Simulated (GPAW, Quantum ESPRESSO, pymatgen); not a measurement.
# How much do settings and programs move the PBE cell of TePb (Altaite)?

The experiment: a structure determination of TePb (Altaite) (doi:10.1107/S0108270187091509, 1987; from the Crystallography Open Database) gives coordinates of symmetry Fm-3m and, in the standard setting, a = 6.4541 Å, at 298 K. Of 2 other database entries left by a screen for date, conditions and known doubts (one for each paper, copies merged, outliers from papers on other subjects dropped), 2 agree within 0.3 % on the edges; their volumes differ by +0.4 to +0.9 %. An edge of 6.4595 Å at 300 K is reported in pmc:6888120. The calculations give a static lattice, without the thermal and zero-point expansion that the measured cell holds, so a cell somewhat smaller than measured can be the better one. Before PBE is judged against this, how far do numerical settings and the program move its result?

Calculated with Quantum ESPRESSO 7.5; plane-wave DFT, scalar-relativistic, without spin-orbit coupling; levels PBE, program as each step says.

## Step 1: Set-up

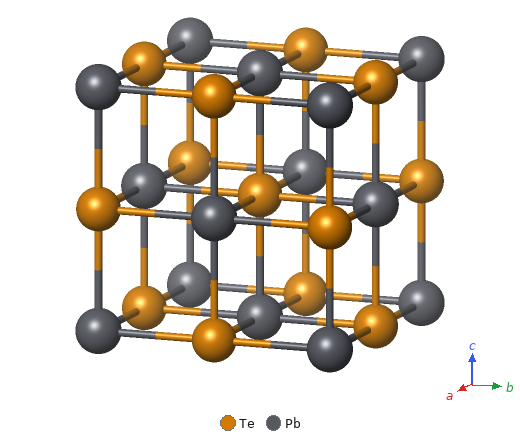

The starting structure, seen slightly off an axis (tellurium orange, lead dark grey). This picture shows the conventional cell, with its axes. Some periodic images of atoms are drawn too.

## Step 2: PBE, the base run (Quantum ESPRESSO, GBRV 1.5 ultrasoft)

The work starts with PBE at the base settings of this series. The cutoff is 544 eV.

pw.in

```
&control
  calculation = 'vc-relax'
  pseudo_dir = './'
  outdir = './tmp'
  disk_io = 'none'
  tstress = .true.
  tprnfor = .true.
  forc_conv_thr = 3.89e-04
  etot_conv_thr = 1.0e-4
  nstep = 60
/
&system
  ibrav = 0
  nat = 2
  ntyp = 2
  ecutwfc = 40
  ecutrho = 240
  occupations = 'smearing'
  smearing = 'fd'
  degauss = 0.00367
/
&electrons
  conv_thr = 1.0e-08
  mixing_beta = 0.4
  electron_maxstep = 120
/
&ions
/
&cell
  press_conv_thr = 0.15
/
ATOMIC_SPECIES
  Te 127.600 te_pbe_v1.uspp.F.UPF
  Pb 207.200 pb_pbe_v1.uspp.F.UPF
CELL_PARAMETERS angstrom
  0.00000000 3.22705000 3.22705000
  3.22705000 0.00000000 3.22705000
  3.22705000 3.22705000 0.00000000
ATOMIC_POSITIONS crystal
  Te 0.50000000 0.50000000 0.50000000
  Pb 0.00000000 0.00000000 0.00000000
K_POINTS automatic
  9 9 9 0 0 0
```

Run with:

```console
$ OMP_NUM_THREADS=1 mpirun -n 4 pw.x -nk 4 -in pw.in > pw.x.log
```

Output:

```text
Program PWSCF v.7.5 starts

     This program is part of the open-source Quantum ESPRESSO suite
     for quantum simulation of materials; please cite
         "P. Giannozzi et al., J. Phys.:Condens. Matter 21 395502 (2009);
         "P. Giannozzi et al., J. Phys.:Condens. Matter 29 465901 (2017);
         "P. Giannozzi et al., J. Chem. Phys. 152 154105 (2020);
          URL
     in publications or presentations arising from this work. More details at

     Parallel version (MPI & OpenMP), running on       4 processor cores
     Number of MPI processes:                 4
     Threads/MPI process:                     1

     MPI processes distributed on     1 nodes
     365055 MiB available memory on the printing compute node when the environment starts

     Current dimensions of program PWSCF are:
     Max number of different atomic species (ntypx) = 10
     Max number of k-points (npk) =  40000
     Max angular momentum in pseudopotentials (lmaxx) =  4
     Message from routine setup:
     using ibrav=0 with symmetry is DISCOURAGED, use correct ibrav instead

     K-points division:     npool     =       4
     Subspace diagonalization in iterative solution of the eigenvalue problem:
     a serial algorithm will be used

     G-vector sticks info
     --------------------
     sticks:   dense  smooth     PW     G-vecs:    dense   smooth      PW
     Sum        1237     823    253                28571    15473    2637

     Using Slab Decomposition

     bravais-lattice index     =            0
     lattice parameter (alat)  =       8.6242  a.u.
     unit-cell volume          =     453.5693 (a.u.)^3
     number of atoms/cell      =            2
     number of atomic types    =            2
     number of electrons       =        20.00
     number of Kohn-Sham states=           14
     kinetic-energy cutoff     =      40.0000  Ry
     charge density cutoff     =     240.0000  Ry
     scf convergence threshold =      1.0E-08
     mixing beta               =       0.4000
     number of iterations used =            8  plain     mixing
     energy convergence thresh.=      1.0E-04
     force convergence thresh. =      3.9E-04
     press convergence thresh. =      1.5E-01
     Exchange-correlation= SLA  PW   PBE  PBE
                           (   1   4   3   4   0   0   0)
     nstep                     =           60

     celldm(1)=   8.624215  celldm(2)=   0.000000  celldm(3)=   0.000000
     celldm(4)=   0.000000  celldm(5)=   0.000000  celldm(6)=   0.000000

     crystal axes: (cart. coord. in units of alat)
               a(1) = (   0.000000   0.707107   0.707107 )
               a(2) = (   0.707107   0.000000   0.707107 )
               a(3) = (   0.707107   0.707107   0.000000 )

     reciprocal axes: (cart. coord. in units 2 pi/alat)
               b(1) = ( -0.707107  0.707107  0.707107 )
               b(2) = (  0.707107 -0.707107  0.707107 )
               b(3) = (  0.707107  0.707107 -0.707107 )

     PseudoPot. # 1 for Te read from file:
     ./te_pbe_v1.uspp.F.UPF
     Pseudo is Ultrasoft + core correction, Zval =  6.0
     Generated by new atomic code, or converted to UPF format
     Using radial grid of  891 points,  5 beta functions with:
                l(1) =   0
                l(2) =   0
                l(3) =   1
                l(4) =   1
                l(5) =   2
     Q(r) pseudized with  6 coefficients,  rinner =    1.800   1.800   1.800
                                                       1.800   1.800

     PseudoPot. # 2 for Pb read from file:
     ./pb_pbe_v1.uspp.F.UPF
     Pseudo is Ultrasoft + core correction, Zval = 14.0
     Generated by new atomic code, or converted to UPF format
     Using radial grid of  899 points,  6 beta functions with:
                l(1) =   0
                l(2) =   0
                l(3) =   1
                l(4) =   1
                l(5) =   2
[...]
Q(r) pseudized with  6 coefficients,  rinner =    1.000   1.000   1.000
                                                       1.000   1.000

     atomic species   valence    mass     pseudopotential
     Te                6.00   127.60000     Te( 1.00)
     Pb               14.00   207.20000     Pb( 1.00)

     48 Sym. Ops., with inversion, found

   Cartesian axes

     site n.     atom                  positions (alat units)
         1        Te     tau(   1) = (   0.7071068   0.7071068   0.7071068  )
         2        Pb     tau(   2) = (   0.0000000   0.0000000   0.0000000  )

     number of k points=    35  Fermi-Dirac smearing, width (Ry)=  0.0037
     [... k-point list left out ...]

     Dense  grid:    28571 G-vectors     FFT dimensions: (  45,  45,  45)

     Smooth grid:    15473 G-vectors     FFT dimensions: (  36,  36,  36)

     Estimated max dynamical RAM per process >      51.01 MB

     Estimated total dynamical RAM >     183.11 MB

     Check: negative core charge=   -0.000002

     Initial potential from superposition of free atoms

     starting charge      19.9974, renormalised to      20.0000

     negative rho (up, down):  1.623E-02 0.000E+00
     Starting wfcs are   13 randomized atomic wfcs +    1 random wfcs

     total cpu time spent up to now is        0.8 secs

     per-process dynamical memory:    31.2 Mb

[...]
celldm(1)=   8.624215  celldm(2)=   0.000000  celldm(3)=   0.000000
     celldm(4)=   0.000000  celldm(5)=   0.000000  celldm(6)=   0.000000

     crystal axes: (cart. coord. in units of alat)
               a(1) = (  -0.000000   0.719008   0.719008 )
               a(2) = (   0.719008  -0.000000   0.719008 )
               a(3) = (   0.719008   0.719008  -0.000000 )

     reciprocal axes: (cart. coord. in units 2 pi/alat)
               b(1) = ( -0.695403  0.695403  0.695403 )
               b(2) = (  0.695403 -0.695403  0.695403 )
               b(3) = (  0.695403  0.695403 -0.695403 )

     PseudoPot. # 1 for Te read from file:
     ./te_pbe_v1.uspp.F.UPF
     Pseudo is Ultrasoft + core correction, Zval =  6.0
     Generated by new atomic code, or converted to UPF format
     Using radial grid of  891 points,  5 beta functions with:
[...]
Q(r) pseudized with  6 coefficients,  rinner =    1.800   1.800   1.800
                                                       1.800   1.800

     PseudoPot. # 2 for Pb read from file:
     ./pb_pbe_v1.uspp.F.UPF
     Pseudo is Ultrasoft + core correction, Zval = 14.0
     Generated by new atomic code, or converted to UPF format
     Using radial grid of  899 points,  6 beta functions with:
[...]
l(2) =   0
                l(3) =   1
                l(4) =   1
                l(5) =   2
                l(6) =   2
     Q(r) pseudized with  6 coefficients,  rinner =    1.000   1.000   1.000
                                                       1.000   1.000

     atomic species   valence    mass     pseudopotential
     Te                6.00   127.60000     Te( 1.00)
     Pb               14.00   207.20000     Pb( 1.00)

     48 Sym. Ops., with inversion, found

   Cartesian axes

     site n.     atom                  positions (alat units)
         1        Te     tau(   1) = (   0.7190076   0.7190076   0.7190076  )
         2        Pb     tau(   2) = (  -0.0000000  -0.0000000   0.0000000  )

     number of k points=    35  Fermi-Dirac smearing, width (Ry)=  0.0037
     [... k-point list left out ...]

     Dense  grid:    29939 G-vectors     FFT dimensions: (  45,  45,  45)

     Smooth grid:    16361 G-vectors     FFT dimensions: (  36,  36,  36)

     Estimated max dynamical RAM per process >      53.37 MB

     Estimated total dynamical RAM >     191.54 MB

     Check: negative core charge=   -0.000002

     Initial potential from superposition of free atoms

     starting charge      19.9974, renormalised to      20.0000

[...]
Starting wfcs are   13 randomized atomic wfcs +    1 random wfcs

[...]
per-process dynamical memory:    48.7 Mb

     Self-consistent Calculation

[...]
c_bands:  1 eigenvalues not converged
     c_bands:  1 eigenvalues not converged
[...]
total energy              =    -190.71647376 Ry
[...]
iteration #  5     ecut=    40.00 Ry     beta= 0.40
     Davidson diagonalization with overlap
     ethr =  2.51E-08,  avg # of iterations = 11.4

[...]
total cpu time spent up to now is       24.1 secs

     total energy              =    -190.71648691 Ry
     estimated scf accuracy    <       0.00000130 Ry

     iteration #  6     ecut=    40.00 Ry     beta= 0.40
     Davidson diagonalization with overlap
     ethr =  6.52E-09,  avg # of iterations =  2.4

[...]
total cpu time spent up to now is       24.5 secs

     total energy              =    -190.71648700 Ry
     estimated scf accuracy    <       0.00000022 Ry

     iteration #  7     ecut=    40.00 Ry     beta= 0.40
     Davidson diagonalization with overlap
     ethr =  1.11E-09,  avg # of iterations =  6.3

     negative rho (up, down):  1.605E-02 0.000E+00

     total cpu time spent up to now is       24.9 secs

     total energy              =    -190.71648716 Ry
     estimated scf accuracy    <          1.7E-09 Ry

     iteration #  8     ecut=    40.00 Ry     beta= 0.40
     Davidson diagonalization with overlap
     ethr =  8.71E-12,  avg # of iterations = 10.3

     negative rho (up, down):  1.605E-02 0.000E+00

     total cpu time spent up to now is       25.7 secs

     total energy              =    -190.71648717 Ry
     estimated scf accuracy    <          1.5E-09 Ry

     iteration #  9     ecut=    40.00 Ry     beta= 0.40
     Davidson diagonalization with overlap
     ethr =  7.59E-12,  avg # of iterations =  1.0

     negative rho (up, down):  1.605E-02 0.000E+00

     total cpu time spent up to now is       26.0 secs

     End of self-consistent calculation
     [... eigenvalues left out ...]
     the Fermi energy is     7.2316 ev

!    total energy              =    -190.71648717 Ry
     estimated scf accuracy    <          7.0E-11 Ry
     smearing contrib. (-TS)   =      -0.00000014 Ry
     internal energy E=F+TS    =    -190.71648704 Ry

     The total energy is F=E-TS. E is the sum of the following terms:
     one-electron contribution =     -48.31370755 Ry
     hartree contribution      =      35.92283729 Ry
     xc contribution           =     -77.79440160 Ry
     ewald contribution        =    -100.53121518 Ry

     convergence has been achieved in   9 iterations

     negative rho (up, down):  1.605E-02 0.000E+00

     Forces acting on atoms (cartesian axes, Ry/au):

     atom    1 type  1   force =     0.00000000    0.00000000   -0.00000000
     atom    2 type  2   force =    -0.00000000   -0.00000000    0.00000000

     Total force =     0.000000     Total SCF correction =     0.000000

     Computing stress (Cartesian axis) and pressure

     negative rho (up, down):  1.605E-02 0.000E+00
          total   stress  (Ry/bohr**3)                   (kbar)     P=       -0.09
  -0.00000060  -0.00000000  -0.00000000           -0.09       -0.00       -0.00
  -0.00000000  -0.00000060  -0.00000000           -0.00       -0.09       -0.00
  -0.00000000  -0.00000000  -0.00000060           -0.00       -0.00       -0.09

     Message from routine punch:
     Nothing written, as per user request (disk_io='none')

     [... timings left out ...]
=------------------------------------------------------------------------------=
   JOB DONE.
=------------------------------------------------------------------------------=
```

Wall time 27 s (4 MPI ranks of Arm Neoverse V2, shared host); peak memory 0.36 GiB.

The steps of the relaxation:

```
step  energy less that of the first step (eV)  largest force (eV/Å)  volume (Å³)
   1                                   0.0000                0.0000        67.21
   2                                  -0.0088                0.0000        67.96
   3                                  -0.0159                0.0000        68.78
   4                                  -0.0215                0.0000        70.03
   5                                  -0.0222                0.0000        70.63
   6                                  -0.0222                0.0000        70.66
   7                                  -0.0223                0.0000        70.66
```

```csv
"conventional cell, symmetrised",before,after,change
a (Å),6.454,6.563,+1.7 %
b (Å),6.454,6.563,+1.7 %
c (Å),6.454,6.563,+1.7 %
volume (Å³/atom),33.61,35.33,+5.1 %
```

Final coordinates:

```xyz
2
Lattice="0.0000 3.2814 3.2814 3.2814 0.0000 3.2814 3.2814 3.2814 0.0000" Properties=species:S:1:pos:R:3 pbc="T T T"
Te    3.2814    3.2814    3.2814
Pb    0.0000    0.0000    0.0000
```

Quantum ESPRESSO ends a cell relaxation with one calculation on a basis chosen anew, whose energy isn't comparable with those of the walk. The program keeps the symmetry of the start, so no distortion to lower symmetry was tested.

Conventional cell: a = 6.5627 Å (+1.68 %); volume 35.332 Å³ an atom.

PBE: volume error +5.1 %.

## Step 3: PBE, cutoff 735 eV

This run takes the base input with another plane-wave cutoff, for wavefunctions and density alike. Stress converges more slowly with the basis than energy does, so cells feel a low cutoff first.

pw.in: that of step 2 with these lines changed.

```diff
@@ -15,4 +15,4 @@
   ntyp = 2
-  ecutwfc = 40
-  ecutrho = 240
+  ecutwfc = 54
+  ecutrho = 324
   occupations = 'smearing'
```

Output:

```text
[banner, memory and clock lines left out]
Program PWSCF v.7.5 starts

          URL

     Message from routine setup:
     using ibrav=0 with symmetry is DISCOURAGED, use correct ibrav instead

     G-vector sticks info

     bravais-lattice index     =            0
     lattice parameter (alat)  =       8.6242  a.u.
     unit-cell volume          =     453.5693 (a.u.)^3
     number of atoms/cell      =            2
[...]
Computing stress (Cartesian axis) and pressure

     negative rho (up, down):  1.524E-02 0.000E+00
          total   stress  (Ry/bohr**3)                   (kbar)     P=        0.08
[...]
-0.00000000   0.00000052   0.00000000           -0.00        0.08        0.00
  -0.00000000   0.00000000   0.00000052           -0.00        0.00        0.08

     Message from routine punch:
     Nothing written, as per user request (disk_io='none')

     [... timings left out ...]
[key lines of the parts left out:]
!    total energy              =    -190.71686405 Ry
the Fermi energy is     7.2366 ev
convergence has been achieved in  10 iterations
```

It took 50 s on 4 MPI ranks; peak memory 0.46 GiB.

Conventional cell: a = 6.5618 Å (+1.67 %); volume 35.317 Å³ an atom.

PBE, cutoff 735 eV: volume error +5.1 %, against +5.1 % for PBE; the edges move by 0.01 % at most.

## Step 4: PBE, k-mesh 7×7×7

This run takes the base input with another k-mesh, to see whether the cell has converged in Brillouin-zone sampling.

pw.in: that of step 3 with these lines changed.

```diff
@@ -15,4 +15,4 @@
   ntyp = 2
-  ecutwfc = 54
-  ecutrho = 324
+  ecutwfc = 40
+  ecutrho = 240
   occupations = 'smearing'
@@ -42,2 +42,2 @@
 K_POINTS automatic
-  9 9 9 0 0 0
+  7 7 7 0 0 0
```

Output:

```text
[banner, memory and clock lines left out]
Program PWSCF v.7.5 starts

          URL

     Message from routine setup:
     using ibrav=0 with symmetry is DISCOURAGED, use correct ibrav instead

     G-vector sticks info

     bravais-lattice index     =            0
     lattice parameter (alat)  =       8.6242  a.u.
     unit-cell volume          =     453.5693 (a.u.)^3
     number of atoms/cell      =            2
[...]
Computing stress (Cartesian axis) and pressure

     negative rho (up, down):  1.605E-02 0.000E+00
          total   stress  (Ry/bohr**3)                   (kbar)     P=       -0.08
[...]
-0.00000000  -0.00000057   0.00000000           -0.00       -0.08        0.00
   0.00000000  -0.00000000  -0.00000057            0.00       -0.00       -0.08

     Message from routine punch:
     Nothing written, as per user request (disk_io='none')

     [... timings left out ...]
[key lines of the parts left out:]
!    total energy              =    -190.71653500 Ry
the Fermi energy is     7.2491 ev
convergence has been achieved in   9 iterations
```

Wall time 18 s (4 MPI ranks); peak memory 0.35 GiB.

Conventional cell: a = 6.5623 Å (+1.68 %); volume 35.325 Å³ an atom.

PBE, k-mesh 7×7×7: volume error +5.1 %, against +5.1 % for PBE; the edges move by 0.01 % at most.

## Step 5: PBE, cutoff 408 eV

This run takes the base input with another plane-wave cutoff, for wavefunctions and density alike. Stress converges more slowly with the basis than energy does, so cells feel a low cutoff first.

pw.in: that of step 4 with these lines changed.

```diff
@@ -15,4 +15,4 @@
   ntyp = 2
-  ecutwfc = 40
-  ecutrho = 240
+  ecutwfc = 30
+  ecutrho = 180
   occupations = 'smearing'
@@ -42,2 +42,2 @@
 K_POINTS automatic
-  7 7 7 0 0 0
+  9 9 9 0 0 0
```

Output:

```text
[banner, memory and clock lines left out]
Program PWSCF v.7.5 starts

          URL

     Message from routine setup:
     using ibrav=0 with symmetry is DISCOURAGED, use correct ibrav instead

     G-vector sticks info

     bravais-lattice index     =            0
     lattice parameter (alat)  =       8.6242  a.u.
     unit-cell volume          =     453.5693 (a.u.)^3
     number of atoms/cell      =            2
[...]
Computing stress (Cartesian axis) and pressure

     negative rho (up, down):  1.699E-02 0.000E+00
          total   stress  (Ry/bohr**3)                   (kbar)     P=       -0.54
[...]
0.00000000  -0.00000365   0.00000000            0.00       -0.54        0.00
   0.00000000   0.00000000  -0.00000365            0.00        0.00       -0.54

     Message from routine punch:
     Nothing written, as per user request (disk_io='none')

     [... timings left out ...]
[key lines of the parts left out:]
!    total energy              =    -190.71618355 Ry
the Fermi energy is     7.2167 ev
convergence has been achieved in   9 iterations
```

Run time: 14 s. Hardware: 4 MPI ranks; peak memory 0.3 GiB.

Conventional cell: a = 6.5652 Å (+1.72 %); volume 35.372 Å³ an atom.

PBE, cutoff 408 eV: volume error +5.3 %, against +5.1 % for PBE; the edges move by 0.04 % at most.

[end of part 1 of 2]

[Logs are printed without paths, hosts, clocks, repeated set-up lines and the standing remarks that a program may print on its own settings, such as how far it seeks lower states.]

[Hosts, paths, dates, database ids (printed as entryN), source tags and the programs' standing remarks are cut or masked in the printed files.]

[Quantum ESPRESSO's closing line is left out.]
